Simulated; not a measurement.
Single-point calculation, with input and output: GdNi

- system: GdNi (Cmcm, 4 atoms in the cell)
- method: DFT, PBE, PAW with the program's default frozen-core files, scalar-relativistic, spin-polarised

The structure derives from an entry of the Crystallography Open Database. It belongs to a series of runs on one base structure; here: parallel moments, PAW files. Figures and captions count atoms from 1; the log counts them from 0 in places.

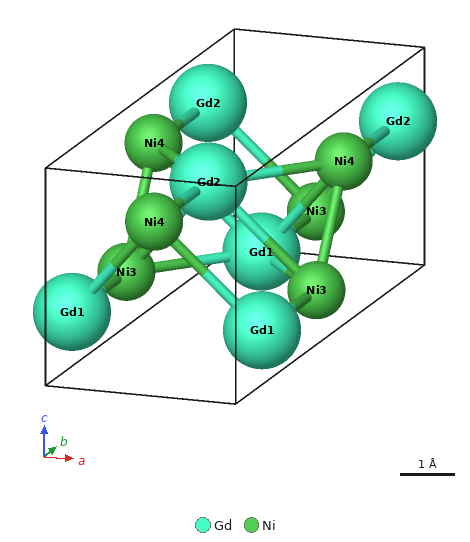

Fig. 1: The structure as given in the input (ball-and-stick view of the cell 2 times as large as that of the calculation, set on its symmetry axes, seen slightly off an axis; atoms are numbered from 1 in the order of the input). Near neighbours in the crystal (not all of them lie inside the picture): Gd has 7 Ni at 2.90 to 2.99 Å; Ni has 7 Gd at 2.90 to 2.99 Å and 2 Ni at 2.58 Å.

Input
```yaml
crystal:
  lattice:
    - [1.889, -5.1825, 0.0]
    - [1.889, 5.1825, 0.0]
    - [0.0, 0.0, 4.221]
  atoms:
    - { symbol: Gd, position: [0.86, 0.14, 0.25], spin: 7.0 }
    - { symbol: Gd, position: [0.14, 0.86, 0.75], spin: 7.0 }
    - { symbol: Ni, position: [0.572, 0.428, 0.25], spin: 1.5 }
    - { symbol: Ni, position: [0.428, 0.572, 0.75], spin: 1.5 }
magnetization:
  spin_polarized: true
kpoints:
  mp_grid: { grid: [7, 7, 6] }
scf:
  occupations: { method: fermi_dirac, width: 0.05 }
hamiltonian:
  xc: pbe
  pseudopotentials: { kind: paw }
output:
  forces: true
  stress: true
  eigenvalues: true
```

Hardware: 2 threads of Intel Xeon (Sapphire Rapids), 16 GiB of memory available, shared host.

Command:
```bash
dft run input.yaml --threads 2 --pin off --max-ram 6144MiB --backend cpu --events-out ev --progress --plain --runs-dir out
```

Log
```
Engine: dft, x86_64-unknown-linux-gnu
Pseudopotentials: kind: paw
Pseudopotential: Gd, paw, valence charge 18, recommended cutoff 420 eV (normal), Gd.paw
Pseudopotential: Ni, paw, valence charge 18, recommended cutoff 420 eV (normal), Ni.paw
Functional definition: PBE
  parameter kappa = 0.804
  parameter beta = 0.06672455060314922
  exchange = pbe_x(kappa = kappa, mu = beta*pi^2/3)
  correlation = pbe_c(beta = beta)
Crystal: 4 atoms, lattice volume = 82.645 Å³
Basis set: ecut = 420 eV, 1637 PW (Γ), exchange–correlation on 80×80×60 points (8 copies of the dense FFT grid, shifted against one another)
Bands: 54, of which v1, the nominal top of the filled ones, is band 36 counted from 1 (35 counted from 0)
Symmetry: 8 space group operations
Space group: Cmcm (ITA 63), of the structure as read, at distance tolerance 4.4e-5 Å
Magnetic group: BNS 63.457 (UNI 555), of the structure as read, at distance tolerance 4.4e-5 Å
k-points: 64 of 294
Non-local potential: Gd, projectors of the file, l = 0: 3, l = 1: 2, l = 2: 2, l = 3: 3
Non-local potential: Ni, projectors of the file, l = 0: 3, l = 1: 2, l = 2: 3, l = 3: 1
PAW form: soft (Blöchl's): semilocal exchange-correlation on the pseudo side does not see the compensation charge
PAW one-centre angular grid: Gd, 590 points (default); XC on 64 Gauss nodes
PAW one-centre angular grid: Ni, 590 points (default); XC on 64 Gauss nodes
Initial density: superposition of atomic densities (chi_scale 0.1, normalization cell)
Starting moments: Σ|m| = 17 μB on 4 of 4 sites
Initial wavefunctions: pseudopotential atomic-orbital guess
Functional: x = pbe(κ = 0.804, μ = 0.2195149727645171), c = pbe(β = 0.06672455060314922)
SCF iter   1: F=—  HF=-30342.532508 eV  |F-HF|=—  |Δ(HF+E_count)|=         —  Δρ=1.05e-1 (↑8.18e-2 ↓1.05e-1)  dr2=2.74e0  dr2_m=6.36e0  M=14.541 μB ∫|m|=14.542 μB  β_m=0.30  ethr=3.10e-3  ⟨swp⟩=6.0  Hψ=23013  notcnv=0  defer=7
Mixer restart at iter 1: flushing history
preconditioner: auto → Kerker (q_TF=auto, 2.666 Å⁻¹)  [metal: Δε(μ)=0.016 eV  Ē_g=9.381 eV  σ=0.050 eV  W_gap=0.08  n_scr=26 (ndim 8)  ℏωp=29.5 eV  f_vac=0.000  D(μ)=4.35/eV (n_scr^D=40)]
spin=Collinear: Kerker preconditioning applied to the charge; magnetization (m = ρ↑ − ρ↓) channel mixes plain (no charge-response kernel on spin).
SCF iter   2: F=—  HF=-30343.716497 eV  |F-HF|=—  |Δ(HF+E_count)|=    1.18e0  Δρ=8.89e-2 (↑5.68e-2 ↓8.89e-2)  dr2=2.85e0  dr2_m=3.90e0  M=14.429 μB ∫|m|=14.430 μB  β_m=0.59  ethr=3.10e-3  ⟨swp⟩=2.2  Hψ=9913  notcnv=0  defer=415
SCF iter   3: F=—  HF=-30346.163948 eV  |F-HF|=—  |Δ(HF+E_count)|=    2.45e0  Δρ=3.90e-2 (↑3.90e-2 ↓3.24e-2)  dr2=1.96e0  dr2_m=1.57e-2  M=14.313 μB ∫|m|=14.406 μB  β_m=0.52  ethr=3.10e-3  ⟨swp⟩=3.8  Hψ=15795  notcnv=0  defer=383
SCF iter   4: F=—  HF=-30345.598139 eV  |F-HF|=—  |Δ(HF+E_count)|=   5.66e-1  Δρ=1.57e-2 (↑1.57e-2 ↓8.01e-3)  dr2=7.81e-1  dr2_m=2.37e-2  M=14.335 μB ∫|m|=14.454 μB  β_m=0.53  ethr=2.72e-3  ⟨swp⟩=2.9  Hψ=14920  notcnv=0  defer=382
SCF iter   5: F=—  HF=-30345.506395 eV  |F-HF|=—  |Δ(HF+E_count)|=   9.17e-2  Δρ=5.43e-3 (↑5.43e-3 ↓3.88e-3)  dr2=6.78e-2  dr2_m=2.60e-3  M=14.363 μB ∫|m|=14.501 μB  β_m=0.53  ethr=1.09e-3  ⟨swp⟩=2.1  Hψ=9079  notcnv=0  defer=372
SCF iter   6: F=—  HF=-30345.510321 eV  |F-HF|=—  |Δ(HF+E_count)|=   3.93e-3  Δρ=7.74e-3 (↑7.74e-3 ↓4.47e-3)  dr2=7.07e-2  dr2_m=2.34e-3  M=14.382 μB ∫|m|=14.548 μB  β_m=0.77  ethr=9.41e-5  ⟨swp⟩=2.9  Hψ=13543  notcnv=0  defer=339
SCF iter   7: F=—  HF=-30345.531189 eV  |F-HF|=—  |Δ(HF+E_count)|=   2.09e-2  Δρ=4.09e-3 (↑2.78e-3 ↓4.09e-3)  dr2=2.72e-2  dr2_m=5.70e-4  M=14.383 μB ∫|m|=14.583 μB  β_m=0.88  ethr=9.41e-5  ⟨swp⟩=2.4  Hψ=10929  notcnv=0  defer=339
SCF iter   8: F=—  HF=-30345.536386 eV  |F-HF|=—  |Δ(HF+E_count)|=   5.20e-3  Δρ=6.17e-4 (↑6.17e-4 ↓5.94e-4)  dr2=9.95e-4  dr2_m=4.50e-6  M=14.386 μB ∫|m|=14.574 μB  β_m=0.94  ethr=3.78e-5  ⟨swp⟩=2.0  Hψ=10761  notcnv=0  defer=339
SCF iter   9: F=—  HF=-30345.536363 eV  |F-HF|=—  |Δ(HF+E_count)|=   2.32e-5  Δρ=9.88e-5 (↑6.47e-5 ↓9.88e-5)  dr2=9.57e-6  dr2_m=3.60e-6  M=14.388 μB ∫|m|=14.578 μB  β_m=0.97  ethr=1.38e-6  ⟨swp⟩=2.1  Hψ=10374  notcnv=0  defer=334
SCF iter  10: F=—  HF=-30345.536368 eV  |F-HF|=—  |Δ(HF+E_count)|=   5.61e-6  Δρ=1.89e-5 (↑1.86e-5 ↓1.89e-5)  dr2=1.75e-6  dr2_m=3.49e-8  M=14.388 μB ∫|m|=14.578 μB  β_m=0.99  ethr=1.33e-8  ⟨swp⟩=2.0  Hψ=11185  notcnv=0  defer=334
SCF iter  11: F=—  HF=-30345.536368 eV  |F-HF|=—  |Δ(HF+E_count)|=   1.34e-7  Δρ=9.87e-6 (↑6.15e-6 ↓9.87e-6)  dr2=2.66e-7  dr2_m=8.57e-9  M=14.389 μB ∫|m|=14.579 μB  β_m=0.99  ethr=2.43e-9  ⟨swp⟩=2.2  Hψ=10152  notcnv=0  defer=334
SCF iter  12: F=—  HF=-30345.536369 eV  |F-HF|=—  |Δ(HF+E_count)|=   1.47e-7  Δρ=1.84e-5 (↑1.61e-5 ↓1.84e-5)  dr2=7.08e-7  dr2_m=4.76e-9  M=14.389 μB ∫|m|=14.579 μB  β_m=0.83  ethr=3.69e-10  ⟨swp⟩=2.0  Hψ=11373  notcnv=0  defer=334  recentre
SCF iter  13: F=—  HF=-30345.536369 eV  |F-HF|=—  |Δ(HF+E_count)|=   8.81e-8  Δρ=4.86e-6 (↑4.86e-6 ↓3.00e-6)  dr2=4.44e-8  dr2_m=1.02e-9  M=14.389 μB ∫|m|=14.579 μB  β_m=0.71  ethr=3.69e-10  ⟨swp⟩=2.0  Hψ=11199  notcnv=0  defer=334
SCF iter  14: F=-30345.536369 eV  HF=-30345.536369 eV  |F-HF|=4.96e-9  |Δ(HF+E_count)|=   2.10e-9  Δρ=1.79e-6 (↑1.79e-6 ↓9.01e-7)  dr2=6.11e-9  dr2_m=4.50e-10  M=14.389 μB ∫|m|=14.579 μB  ethr=6.16e-11  ⟨swp⟩=10.9  Hψ=25859  notcnv=0
SCF 1 converged in 14 iterations: F = -30345.536369 eV  dr2 = 6.11e-9
  greatest PAW one-centre occupation: 1.001 electrons in one spin orbital (limit 2), on the Ni atom at site 3 (counted from 0), in its partial waves of l = 1
```

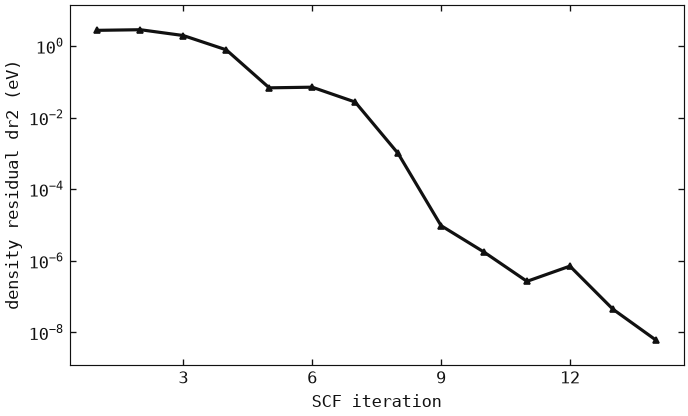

Fig. 2: Convergence of the self-consistent field: density residual dr2 against the SCF iteration. The residual comes down, with one marked jump up, by a factor of about 2.5, at step 12.

```
SCF converged after 14 iterations
Magnetization: 14.3890 μB (43.1945 up, 28.8055 down)
Absolute magnetization: 14.5790 μB (∫|ρ↑−ρ↓|, with the PAW one-centre terms)
Spin contamination: 0.0602 ħ² per cell (⟨S²⟩ above its minimum at these occupations)
Per-site moments (μB) at R_I (Å): [(6.991164703501143, 1.1953108285825964), (6.991164703501143, 1.1953108285825964), (-0.03880980763529934, 1.0662902075010174), (-0.038809807635298246, 1.0662902075010174)]
Free energy (F): -30345.536369 eV
Harris-Foulkes:  -30345.536369 eV  (|F-HF|=4.96e-9)
Internal energy: -30345.505891 eV  (E = F + TS)
E sigma→0 (E₀):  -30345.521130 eV
Entropy (-TS):   -0.030478 eV (-7.619 meV/atom)
Fermi energy:    14.624429 eV
--- Per-component energies (eV) ---
  E_band       = -657.590113
  E_kinetic    = 1376.001499
  E_local      = -12520.954684  (includes V_loc(G=0)·N_el)
  E_nonlocal   = 1854.447545
  E_hartree    = 5314.128656
  E_xc         = -636.176000
  E_vxc        = -724.501120  (∫ρ·V_xc dr)
  E_paw        = -16164.699264  (= ΣΔE_a)
  E_vpaw       = -1270.849911  (= ΣTr[D̂ρ^β])
  E_aug_tail   = 0.001012  (compensation charges beyond the density's cutoff)
  E_ewald      = -9568.254655
  E_smearing   = -0.030478  (= −TS)
  E_closure    = 0.000000  (closes the sum)
  Σ components = -30345.536369   (vs F -30345.536369, Δ=0.00e0)
--- Forces (eV/Å), atoms counted from 1 ---
  atom   1  Gd     0.00000000    -0.10602671     0.00000000
  atom   2  Gd     0.00000000     0.10602671     0.00000000
  atom   3  Ni     0.00000000     0.01973182     0.00000000
  atom   4  Ni     0.00000000    -0.01973182     0.00000000
  max |Σ_I F_I| component: 0.00e0 eV/Å
--- Stress (GPa, compression-positive) ---
       -0.216970       0.000000       0.000000
        0.000000      -0.135662       0.000000
        0.000000       0.000000      -0.184287
  P = ⅓ Tr σ = -0.1790 GPa (-1.790 kbar)
--- Band table (eV; the first three rows and the last of 128) ---
  k-point 0 ↑: bands = ["-88.2828", "-88.2761", "-48.7144", "-48.6988", "-48.6790", "-48.6778", "-48.6719", "-48.6656", "-30.2395", "-30.1786", "-7.9384", "-7.7706", "-7.5786", "-7.4829", "-7.4738", "-7.4571", "8.2653", "10.1995", "10.2030", "10.2135", "10.2234", "10.2330", "10.2463", "10.2570", "10.2623", "10.2792", "10.2826", "10.2947", "10.3001", "10.3011", "10.3140", "11.3320", "11.7581", "12.0557", "12.1240", "12.4343", "12.8854", "13.1797", "13.2869", "13.2990", "13.3851", "13.5516", "15.4376", "15.5249", "15.5885", "16.4356", "16.6652", "16.9481", "17.7633", "18.1824", "19.0361", "19.4180", "19.8212", "21.8445"]
  k-point 1 ↑: bands = ["-88.2824", "-88.2766", "-48.7140", "-48.7005", "-48.6785", "-48.6764", "-48.6724", "-48.6659", "-30.2347", "-30.1820", "-7.9059", "-7.7758", "-7.5715", "-7.5188", "-7.4885", "-7.4874", "8.5901", "10.1982", "10.2018", "10.2127", "10.2240", "10.2398", "10.2447", "10.2547", "10.2651", "10.2768", "10.2950", "10.2975", "10.3022", "10.3035", "10.3082", "11.4086", "11.6754", "12.1759", "12.4784", "12.4887", "12.7810", "12.9937", "13.2593", "13.3785", "13.4539", "13.5421", "15.0024", "15.5199", "15.5946", "15.9988", "16.2823", "16.7631", "17.5739", "18.9017", "19.0226", "19.2997", "20.1266", "22.2749"]
  k-point 2 ↑: bands = ["-88.2811", "-88.2778", "-48.7123", "-48.7046", "-48.6772", "-48.6737", "-48.6730", "-48.6669", "-30.2222", "-30.1917", "-7.8186", "-7.7729", "-7.6202", "-7.5707", "-7.5525", "-7.5045", "9.4677", "10.1886", "10.2043", "10.2270", "10.2303", "10.2351", "10.2504", "10.2713", "10.2728", "10.2757", "10.2771", "10.2902", "10.2957", "10.3238", "10.3277", "11.4156", "11.6913", "12.3262", "12.5487", "12.6410", "12.7211", "12.8325", "13.1980", "13.4935", "13.5460", "13.9237", "14.0125", "15.3707", "15.4777", "15.6565", "15.8064", "16.1944", "17.7758", "18.8341", "19.4038", "19.6586", "20.7829", "22.2047"]
  k-point 63 ↓: bands = ["-88.3367", "-88.3367", "-48.7690", "-48.7690", "-48.7295", "-48.7295", "-48.7242", "-48.7242", "-27.1135", "-27.1135", "-5.7834", "-5.7834", "-5.2402", "-5.2402", "-5.1560", "-5.1560", "11.5728", "11.5728", "12.2666", "12.2666", "12.5288", "12.5288", "12.5709", "12.5709", "13.0810", "13.0810", "13.2583", "13.2583", "14.3146", "14.3146", "15.3834", "15.3834", "15.3963", "15.3963", "15.4693", "15.4693", "15.4697", "15.4697", "15.5426", "15.5426", "15.6207", "15.6207", "15.6226", "15.6226", "17.1128", "17.1128", "17.3594", "17.3594", "19.0773", "19.0773", "19.3165", "19.3165", "20.8247", "20.8247"]
```

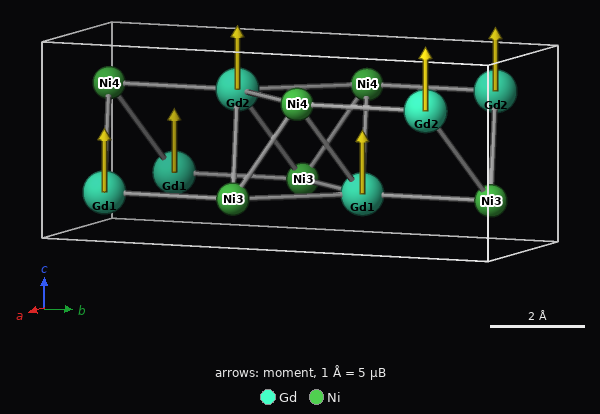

Fig. 3: Magnetic moments of the sites as yellow arrows (ball-and-stick view of the cell 2 times as large as that of the calculation, set on its symmetry axes, seen slightly off an axis; atoms are numbered from 1 in the order of the input); small moments hardly show. The run is collinear, so the axis drawn is arbitrary. Site moments: Gd1, Gd2 (6.99 μB). They are counted near the atoms and needn't add up to the moment of the cell.

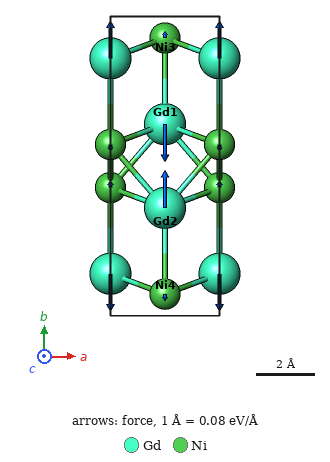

Fig. 4: Forces on the atoms as blue arrows (ball-and-stick view of the cell 2 times as large as that of the calculation, set on its symmetry axes, along the c axis; atoms are numbered from 1 in the order of the input). The largest act on Gd1, Gd2 (0.11 eV/Å). The geometry is not a stationary point of this energy.

Key numbers

| quantity | value |
| --- | --- |
| outcome | converged |
| space group (tolerance 0.01 Å) | Cmcm (63) |
| electrons treated | 72 |
| free energy | −30345.5364 eV |
| Fermi energy | 14.624 eV |
| net moment of the cell | 14.39 μB |
| integrated absolute moment | 14.58 μB |
| pressure | −0.18 GPa |
| largest force (length of the vector) | 0.106 eV/Å |
| wall time | 19 s (CPU time 36 s) |
| peak memory | 0.8 GiB |
